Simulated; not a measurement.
# The crystal structure of Na₄IrO₄

Na₄IrO₄ (space group I4/m, No. 87), with a = 7.511 Å and c = 4.780 Å. This is the relaxed structure, by RPBE.

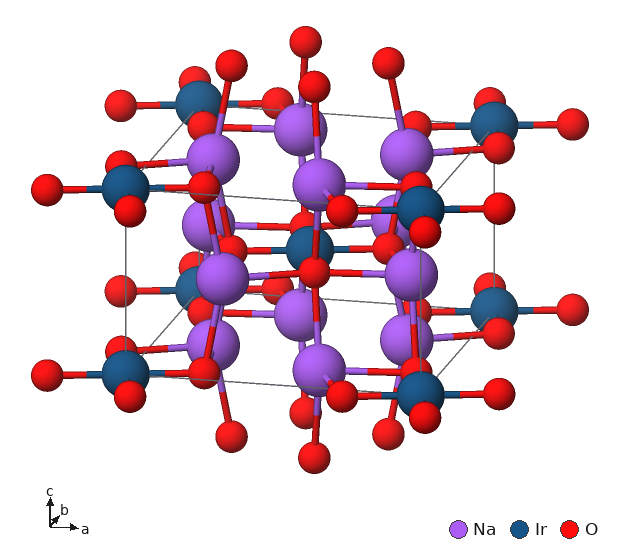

Thin lines mark the conventional cell. Atoms beyond the cell are drawn where they complete the neighbours of those inside.

**How many O atoms surround each Na, and how far away?** Four O, 2.34–2.44 Å away.

**By how many O atoms is Ir surrounded, and in which shape?** Four O, in a flat square, 1.94 Å away.

**And seen from O: to which atoms is it bound?** To one Ir and four Na.

Measured cost: 3.7 min on 4 threads of Arm Neoverse V1, shared host (cell relaxation, RPBE, spin-polarised, Na4IrO4, 9 atoms, k-mesh 8×8×8, cutoff 420 eV).
